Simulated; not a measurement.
# Phonon dispersion of TlBi₂

TlBi₂, hexagonal, space group P6/mmm (No. 191); a = 5.610 Å and c = 3.365 Å. Frequencies computed with PBEsol by linear response on a 2 × 2 × 4 mesh of wavevectors (a plane-wave cutoff of 420 eV and 12 × 12 × 16 k-points), at the computed lattice constants. The density of states beside it is slightly smoothed.

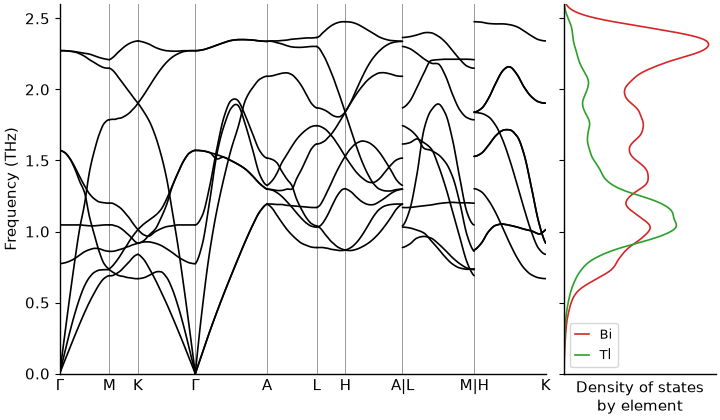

The primitive cell holds three atoms, which makes nine branches: three acoustic ones and six optical ones. Next to Γ, towards M, the slopes of the three acoustic branches are 0.9, 1.4 and 2.6 km/s; these are the speeds of sound in that direction. At 300 K the thermal energy kT corresponds to 6.25 THz; the harmonic heat capacity then reaches 99 % of the classical 3R per mole of atoms. The zero-point energy comes to 9.5 meV per atom.

Run time: 11 min on 4 threads of Arm Neoverse V2, shared host (DFPT phonons, PBEsol, TlBi2, 3 atoms, k-mesh 12×12×16, cutoff 420 eV, q-mesh 2×2×4).
